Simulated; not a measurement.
# BGeH (singlet): one geometry, many settings at distance B2–H3 = 1.900 Å

What do other methods and options give for BGeH (singlet) at this geometry, and how long do they take?

Computed with an electronic-structure code, Gaussian basis. Level: the settings change from run to run.

28 further runs of the same task are left out: 2 for a mislabelled method, 1 for a known fault of the program, 22 that didn't finish, 3 set aside as unsound or not needed.

## 1. The system

The geometry derives from a PBE0/def2-TZVP stationary point (not a proven minimum). One bond is set to the value named and the two fragments are kept rigid. No spin-orbit coupling is included. The filled d shell of Ge may be among the frozen orbitals whatever the setting's name suggests; the logs give the count.

3 atoms, charge 0, spin multiplicity 1.

Atoms are counted from 1 here; the program's logs count them from 0.

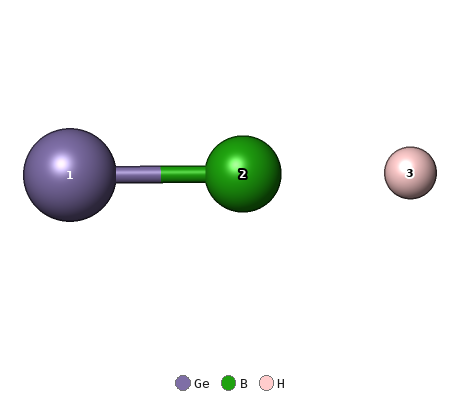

The structure; germanium purple, boron green, hydrogen pink; atoms are numbered from 1 in the order of the file.

## 2. HF/6-31G

The input, in.yaml:

```yaml
crystal:
  periodic: [false, false, false]
  atoms:
    - {symbol: Ge, position_ang: [0.000000, 0.000000, 1.941873]}
    - {symbol: B, position_ang: [0.000000, 0.000000, -0.020937]}
    - {symbol: H, position_ang: [0.000000, 0.000000, -1.920937]}
basis:
  gaussian: {orbitals: 6-31G, fitting: {mean_field: def2-universal-jkfit}}
magnetization: {spin_polarized: false}
hamiltonian: {xc: hf}
output: {orbitals: {seedname: orbitals}}
```

The run is started by

```bash
$ dft run in.yaml --threads 1 --pin off --events-out ev --progress --plain --max-ram 2393MiB
```

Output:

```text
Functional definition: HF
  name "HF"
  cite "Fock, Z. Phys. 61, 126 (1930) doi:10.1007/BF01340294"
  parent pbe
  exchange = exact_x
  correlation = 0
359 factors; integrals over basis functions are off by at most 1.3e-1 eV
mean field evaluation 1: about -57144.6099 eV, gradient 9.5e0 eV
mean field evaluation 2: about -57145.2955 eV, gradient 4.2e0 eV
mean field evaluation 4: about -57145.4447 eV, gradient 7.2e-1 eV
mean field evaluation 8: about -57145.4514 eV, gradient 6.2e-6 eV
mean field evaluation 16: about -57145.4045 eV, gradient 1.8e0 eV
mean field -57145.45136757 eV, -2100.0566031802 hartree, gradient 6.2e-6 eV, S^2 0.000000; 0 other end points of the search recorded, 0 dependent functions left out
reference -57145.45136757 eV, -2100.0566031802 hartree; 19, 19 occupied and 21, 21 virtual orbitals, 359 factors
Total energy: -57145.45136757 eV, -2100.0566031802 hartree
```

It took 0.18 s on 1 thread of Arm Neoverse V2, shared host.

## 3. CASSCF(6,3)/cc-pVDZ

The input, in.yaml:

```yaml
crystal:
  periodic: [false, false, false]
  atoms:
    - {symbol: Ge, position_ang: [0.000000, 0.000000, 1.941873]}
    - {symbol: B, position_ang: [0.000000, 0.000000, -0.020937]}
    - {symbol: H, position_ang: [0.000000, 0.000000, -1.920937]}
basis:
  gaussian: {orbitals: cc-pVDZ}
correlation: {active_space: {window: {electrons: 6, orbitals: 3}}}
scf: {lower_state_search: off}
```

Launched as before.

Output:

```text
Functional definition: HF
  name "HF"
  cite "Fock, Z. Phys. 61, 126 (1930) doi:10.1007/BF01340294"
  parent pbe
  exchange = exact_x
  correlation = 0
these checks for a lower state are left out or cut short: stability, starts, cluster_reference, orbital_swaps, neighbouring_geometries, increment
506 factors; integrals over basis functions are off by at most 1.8e-3 eV
mean field evaluation 1: about -57153.3094 eV, gradient 9.1e0 eV
mean field evaluation 2: about -57153.3181 eV, gradient 9.1e0 eV
mean field evaluation 4: about -57154.1234 eV, gradient 1.6e0 eV
mean field evaluation 8: about -57154.1623 eV, gradient 2.3e-1 eV
mean field -57154.16351959 eV, -2100.3767688614 hartree, gradient 1.7e-6 eV, S^2 0.000000; 0 other end points of the search recorded, 0 dependent functions left out
reference -57154.16351959 eV, -2100.3767688614 hartree; 19, 19 occupied and 27, 27 virtual orbitals, 506 factors
state -57154.16351959 eV, -2100.3767688614 hartree
Total energy: -57154.16351959 eV, -2100.3767688614 hartree
Checks for a lower state left out: stability, starts, cluster_reference, orbital_swaps, neighbouring_geometries, increment
```

Wall time 0.39 s (1 thread of Arm Neoverse V2, shared host).

From the report: 1 determinant; active occupations 2.00, 2.00, 2.00. With so small a space the active step adds no correlation: the energy is the mean field's.

## 4. BCCD on RHF/cc-pVTZ

in.yaml: that of step 3 with these lines changed.

```diff
@@ -7,4 +7,4 @@
 basis:
-  gaussian: {orbitals: cc-pVDZ}
-correlation: {active_space: {window: {electrons: 6, orbitals: 3}}}
-scf: {lower_state_search: off}
+  gaussian: {orbitals: cc-pVTZ}
+magnetization: {spin_polarized: false}
+correlation: {method: bccd, electrons: outside_noble_gas}
```

Launched as before.

Output:

```text
Functional definition: HF
  name "HF"
  cite "Fock, Z. Phys. 61, 126 (1930) doi:10.1007/BF01340294"
  parent pbe
  exchange = exact_x
  correlation = 0
540 factors; integrals over basis functions are off by at most 1.3e-3 eV
mean field evaluation 1: about -57155.2534 eV, gradient 9.3e0 eV
mean field evaluation 2: about -57155.2976 eV, gradient 9.4e0 eV
mean field evaluation 4: about -57156.1321 eV, gradient 1.9e0 eV
mean field evaluation 8: about -57156.1731 eV, gradient 3.2e-1 eV
mean field evaluation 16: about -57156.1753 eV, gradient 1.8e-6 eV
mean field evaluation 32: about -57156.1753 eV, gradient 9.0e-5 eV
mean field evaluation 64: about -57156.1731 eV, gradient 3.3e-1 eV
mean field -57156.17526256 eV, -2100.4506990521 hartree, gradient 1.8e-6 eV, S^2 0.000000; 2 other end points of the search recorded, 0 dependent functions left out; unrestricted orbitals would lower it
15 core orbitals not correlated: weight in the atoms' cores, before any rotation towards them, 1.000 or more for the frozen orbitals, at most 0.000 for the correlated occupied ones
reference -57156.17526256 eV, -2100.4506990521 hartree; 4, 4 occupied and 68, 68 virtual orbitals, 540 factors
second order -4.79551059 eV of doubles, -0.00000000 eV of singles
cycle   1  -5.35580706 eV  change   -5.6e-1 eV  update   9.6e-2
cycle   2  -5.65201599 eV  change   -3.0e-1 eV  update   4.4e-2
cycle   3  -5.75689565 eV  change   -1.0e-1 eV  update   2.4e-2
cycle   4  -5.76258358 eV  change   -5.7e-3 eV  update   9.3e-3
cycle   5  -5.76687912 eV  change   -4.3e-3 eV  update   5.7e-3
cycle   6  -5.76863098 eV  change   -1.8e-3 eV  update   3.9e-3
cycle   7  -5.76884475 eV  change   -2.1e-4 eV  update   2.1e-3
cycle   8  -5.77001415 eV  change   -1.2e-3 eV  update   1.0e-3
cycle   9  -5.76993462 eV  change    8.0e-5 eV  update   3.9e-4
cycle  10  -5.76971996 eV  change    2.1e-4 eV  update   1.4e-4
cycle  11  -5.76976532 eV  change   -4.5e-5 eV  update   6.0e-5
cycle  12  -5.76974330 eV  change    2.2e-5 eV  update   2.7e-5
cycle  13  -5.76976970 eV  change   -2.6e-5 eV  update   1.2e-5
cycle  14  -5.76977466 eV  change   -5.0e-6 eV  update   4.4e-6
Total energy: -57161.94503722 eV, -2100.6627343599 hartree
```

Run time: 2.7 s. Hardware: 1 thread of Arm Neoverse V2, shared host.

From the report: correlation -5.7698 eV; largest double amplitude 0.15.

## 5. MP2 on UHF/def2-SVP

in.yaml: that of step 4 with these lines changed.

```diff
@@ -7,4 +7,5 @@
 basis:
-  gaussian: {orbitals: cc-pVTZ}
-magnetization: {spin_polarized: false}
-correlation: {method: bccd, electrons: outside_noble_gas}
+  gaussian: {orbitals: def2-SVP}
+magnetization: {spin_polarized: true, initial_magnetization: 0}
+correlation: {method: mp2, electrons: outside_noble_gas}
+output: {forces: true}
```

Launched as before.

Output:

```text
Functional definition: HF
  name "HF"
  cite "Fock, Z. Phys. 61, 126 (1930) doi:10.1007/BF01340294"
  parent pbe
  exchange = exact_x
  correlation = 0
513 factors; integrals over basis functions are off by at most 1.9e-3 eV
mean field evaluation 1: about -57146.3198 eV, gradient 6.5e0 eV
mean field evaluation 2: about -57146.3258 eV, gradient 6.5e0 eV
mean field evaluation 4: about -57147.1297 eV, gradient 1.4e0 eV
mean field evaluation 8: about -57147.1710 eV, gradient 6.3e-2 eV
mean field evaluation 16: about -57147.2695 eV, gradient 6.9e-1 eV
mean field evaluation 32: about -57148.1050 eV, gradient 7.1e-4 eV
mean field evaluation 64: about -57147.2699 eV, gradient 7.3e-1 eV
mean field evaluation 96: about -57148.1020 eV, gradient 1.8e-1 eV
mean field evaluation 128: about -57148.1050 eV, gradient 1.8e-6 eV
mean field evaluation 160: about -57147.4415 eV, gradient 5.9e-6 eV
mean field evaluation 192: about -57147.9756 eV, gradient 5.6e-1 eV
mean field evaluation 224: about -57148.0370 eV, gradient 5.2e-1 eV
mean field evaluation 256: about -57147.1712 eV, gradient 2.8e-5 eV
mean field evaluation 288: about -57147.6270 eV, gradient 1.2e0 eV
mean field -57148.10499720 eV, -2100.1541222703 hartree, gradient 2.9e-6 eV, S^2 1.258468; 25 other end points of the search recorded, 0 dependent functions left out
15 core orbitals not correlated: weight in the atoms' cores, before any rotation towards them, 0.999 or more for the frozen orbitals, at most 0.000 for the correlated occupied ones
reference -57148.10499720 eV, -2100.1541222703 hartree; 4, 4 occupied and 32, 32 virtual orbitals, 513 factors
second order -3.27919558 eV of doubles, -0.00000000 eV of singles
the calculation of the forces begins
Total energy: -57151.38419278 eV, -2100.2746304851 hartree
Atom 0 at     0.000000     0.000000     1.941873 Å, force     0.000000    -0.000000    -0.744521 eV/Å
Atom 1 at     0.000000     0.000000    -0.020937 Å, force    -0.000000     0.000000    -4.866576 eV/Å
Atom 2 at     0.000000     0.000000    -1.920937 Å, force     0.000000    -0.000000     5.611097 eV/Å
Dipole moment:     0.000000    -0.000000     0.160798 e Å
```

Run time: 6 s. Hardware: 1 thread of Arm Neoverse V2, shared host.

From the report: ⟨S²⟩ of the determinant 1.258 (pure singlet: 0.00). The determinant is far from a pure spin state, so its energy mixes those of several spin states (harmless only where they are near-degenerate, as at dissociation).

## 6. CCSD on RHF/cc-pVDZ

The input, in.yaml:

```yaml
crystal:
  periodic: [false, false, false]
  atoms:
    - {symbol: Ge, position_ang: [0.000000, 0.000000, 1.941873]}
    - {symbol: B, position_ang: [0.000000, 0.000000, -0.020937]}
    - {symbol: H, position_ang: [0.000000, 0.000000, -1.920937]}
basis:
  gaussian: {orbitals: cc-pVDZ}
magnetization: {spin_polarized: false}
hamiltonian: {pseudopotentials: {relativity: scalar}}
correlation: {method: ccsd, electrons: valence}
accuracy: high
output: {forces: true}
```

The command is unchanged.

Output:

```text
Functional definition: HF
  name "HF"
  cite "Fock, Z. Phys. 61, 126 (1930) doi:10.1007/BF01340294"
  parent pbe
  exchange = exact_x
  correlation = 0
880 factors; integrals over basis functions are off by at most 4.7e-9 eV
mean field evaluation 1: about -57619.2668 eV, gradient 9.0e0 eV
mean field evaluation 2: about -57619.2794 eV, gradient 9.1e0 eV
mean field evaluation 4: about -57620.0796 eV, gradient 1.6e0 eV
mean field evaluation 8: about -57620.1181 eV, gradient 2.3e-1 eV
mean field evaluation 16: about -57620.1194 eV, gradient 1.7e-8 eV
mean field evaluation 32: about -57620.1194 eV, gradient 8.1e-8 eV
mean field evaluation 64: about -57620.1194 eV, gradient 2.4e-2 eV
mean field -57620.11937645 eV, -2117.5003307650 hartree, gradient 2.0e-8 eV, S^2 0.000000; 2 other end points of the search recorded, 0 dependent functions left out; unrestricted orbitals would lower it
10 core orbitals not correlated: weight in the atoms' cores, before any rotation towards them, 1.000 or more for the frozen orbitals, at most 0.000 for the correlated occupied ones
reference -57620.11937645 eV, -2117.5003307650 hartree; 9, 9 occupied and 27, 27 virtual orbitals, 880 factors
second order -4.49747761 eV of doubles, -0.00000000 eV of singles
cycle   1  -5.08968125 eV  change   -5.9e-1 eV  update   9.8e-2
cycle   2  -5.47211322 eV  change   -3.8e-1 eV  update   4.5e-2
cycle   3  -5.54878864 eV  change   -7.7e-2 eV  update   1.8e-2
cycle   4  -5.55574657 eV  change   -7.0e-3 eV  update   8.4e-3
cycle   5  -5.55918603 eV  change   -3.4e-3 eV  update   5.4e-3
cycle   6  -5.56068879 eV  change   -1.5e-3 eV  update   3.9e-3
cycle   7  -5.56087835 eV  change   -1.9e-4 eV  update   2.2e-3
cycle   8  -5.56183121 eV  change   -9.5e-4 eV  update   9.5e-4
cycle   9  -5.56158893 eV  change    2.4e-4 eV  update   3.3e-4
cycle  10  -5.56155744 eV  change    3.1e-5 eV  update   1.3e-4
cycle  11  -5.56159843 eV  change   -4.1e-5 eV  update   5.0e-5
cycle  12  -5.56157574 eV  change    2.3e-5 eV  update   2.0e-5
cycle  13  -5.56158166 eV  change   -5.9e-6 eV  update   7.1e-6
cycle  14  -5.56157387 eV  change    7.8e-6 eV  update   2.7e-6
cycle  15  -5.56157215 eV  change    1.7e-6 eV  update   9.1e-7
cycle  16  -5.56157220 eV  change   -5.2e-8 eV  update   3.7e-7
cycle  17  -5.56157224 eV  change   -4.6e-8 eV  update   2.1e-7
cycle  18  -5.56157224 eV  change  -9.0e-11 eV  update   1.3e-7
cycle  19  -5.56157232 eV  change   -7.5e-8 eV  update   8.5e-8
cycle  20  -5.56157235 eV  change   -3.4e-8 eV  update   6.1e-8
cycle  21  -5.56157235 eV  change    1.8e-9 eV  update   3.4e-8
cycle  22  -5.56157155 eV  change    8.1e-7 eV  update   2.6e-7
cycle  23  -5.56157134 eV  change    2.1e-7 eV  update   1.3e-7
cycle  24  -5.56157115 eV  change    1.9e-7 eV  update   6.2e-8
cycle  25  -5.56157109 eV  change    5.9e-8 eV  update   2.3e-8
cycle  26  -5.56157110 eV  change   -1.2e-8 eV  update   7.8e-9
cycle  27  -5.56157110 eV  change    3.9e-9 eV  update   3.4e-9
cycle  28  -5.56157110 eV  change  -1.4e-10 eV  update   1.2e-9
the calculation of the forces begins
Total energy: -57625.68094755 eV, -2117.7047147332 hartree
Relativity: scalar
Atom 0 at     0.000000     0.000000     1.941873 Å, force     0.000000     0.000000     0.630272 eV/Å
Atom 1 at     0.000000     0.000000    -0.020937 Å, force    -0.000000    -0.000000    -4.198490 eV/Å
Atom 2 at     0.000000     0.000000    -1.920937 Å, force     0.000000    -0.000000     3.568218 eV/Å
Dipole moment:    -0.000000     0.000000     0.159126 e Å
```

Wall time 4.3 s (1 thread of Arm Neoverse V2, shared host).

From the report: correlation -5.5616 eV; T1 0.014; largest double amplitude 0.17.

(Part 1 of 2 ends here.)
